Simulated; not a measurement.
# Electron bands of MoSe₂

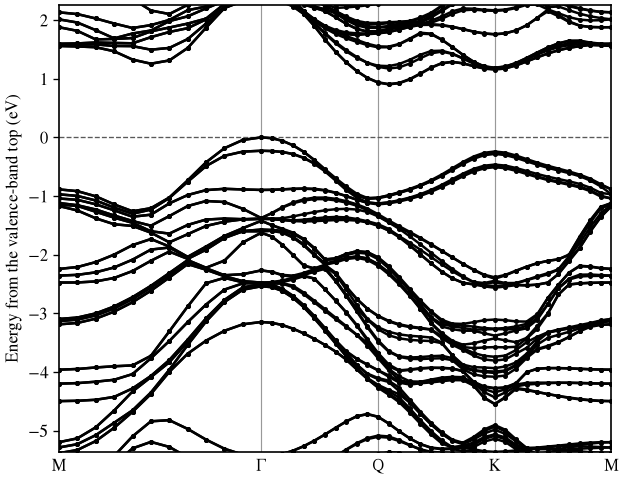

Three layers of MoSe₂; a = 3.288 Å in the plane. The plot shows bands taken from a PBE calculation with spin–orbit coupling by the program (a plane-wave cutoff of 300 eV and 12 × 12 × 1 k-points). Dots are the computed points. Zero is the top of the valence band.

Along this path the valence-band top lies at Γ and the conduction-band bottom between Q and K (about 9 % of the way from Q). That makes an indirect gap of 0.90 eV. Vertical transitions start at 1.40 eV, at K. Gaps from PBE tend to fall short of measured ones, often by a third or more.

| point | highest filled (eV) | lowest empty (eV) | difference (eV) |
| --- | --- | --- | --- |
| M | −0.89 | 1.56 | 2.45 |
| Γ | 0.00 | 2.35 | 2.35 |
| Q | −1.03 | 0.93 | 1.96 |
| K | −0.24 | 1.16 | 1.40 |

Some of these levels lie outside the frame of the plot.

Cost of the run (SCF and bands, PBE+D3(BJ), spin-orbit, MoSe2, 9 atoms, k-mesh 12×12×1, cutoff 300 eV): 5.2 min of wall time on 4 threads of Intel Xeon at 2.50GHz (Skylake/Cascade Lake), shared host.
